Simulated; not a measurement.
**Single-point calculation of CH₃LiS**

The run: single-point calculation of CH₃LiS. Method and program: RKS r2SCAN-D4/def2-TZVPP.

The geometry comes from this level: PBE0-D4/def2-TZVP.

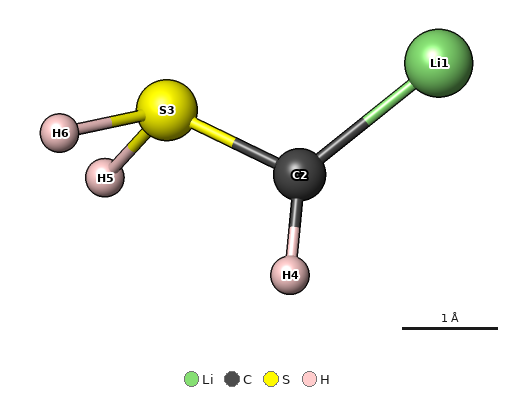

**Figure 1.** The structure (ball-and-stick view, seen at a tilt; atoms are numbered from 1 in the order of the input). Sticks mark near contacts.

### Input file
```yaml
crystal:
  periodic: [false, false, false]
  atoms:
    - {symbol: Li, position_ang: [-1.421555, 1.512683, -0.942515]}
    - {symbol: C, position_ang: [-0.540367, 0.037801, -0.184151]}
    - {symbol: S, position_ang: [0.066966, 0.297334, 1.325422]}
    - {symbol: H, position_ang: [-0.352338, -0.971230, -0.558958]}
    - {symbol: H, position_ang: [-0.253990, -0.675535, 2.274454]}
    - {symbol: H, position_ang: [1.398346, -0.082627, 1.507637]}
basis:
  gaussian: {orbitals: def2-TZVPP}
hamiltonian: {xc: r2scan, dispersion: d4}
```

Hardware: 2 threads of Arm Neoverse V1, 95 GiB of memory available, shared host.

Launched with:
```bash
dft run in.yaml --threads 2 --pin off --events-out ev --progress --plain --max-ram 4352MiB
```

### The program's output
```
Functional definition: r2SCAN
  name "r2SCAN"
  cite "Furness, Kaplan, Ning, Perdew & Sun, J. Phys. Chem. Lett. 11, 8208 (2020) doi:10.1021/acs.jpclett.0c02405"
  cite "Furness, Kaplan, Ning, Perdew & Sun, J. Phys. Chem. Lett. 11, 9248 (2020) doi:10.1021/acs.jpclett.0c03077"
  parent r2scan
  parameter k0 = 0.174
  parameter k1 = 0.065
  parameter a1 = 4.9479
  exchange = r2scan_x(k0 = k0, k1 = k1, a1 = a1)
  correlation = r2scan_c
786 factors; their error is unknown
mean field evaluation 1: about -12108.9727 eV, gradient 7.2e1 eV
mean field evaluation 2: about -12039.6789 eV, gradient 1.3e2 eV
mean field evaluation 4: about -12121.6579 eV, gradient 1.2e1 eV
mean field evaluation 8: about -12122.0746 eV, gradient 1.3e-1 eV
mean field evaluation 16: about -12122.0656 eV, gradient 3.8e-4 eV
mean field -12122.06555118 eV, -445.4776923746 hartree, gradient 1.8e-5 eV, S^2 0.000000; 0 other end points of the search recorded, 0 dependent functions left out
reference -12122.06556800 eV, -445.4776929929 hartree; 14, 14 occupied and 120, 120 virtual orbitals, 786 factors
Total energy: -12122.08605754 eV, -445.4784459694 hartree
```

### Results in brief

```csv
quantity,value
outcome,converged
total energy,−12122.0861 eV
mean-field energy,−12122.0656 eV
dispersion energy,−0.0205 eV
SCF solution under orbital rotations,stable
wall time,3 s (CPU time 5.4 s)
peak memory,0.15 GiB
```
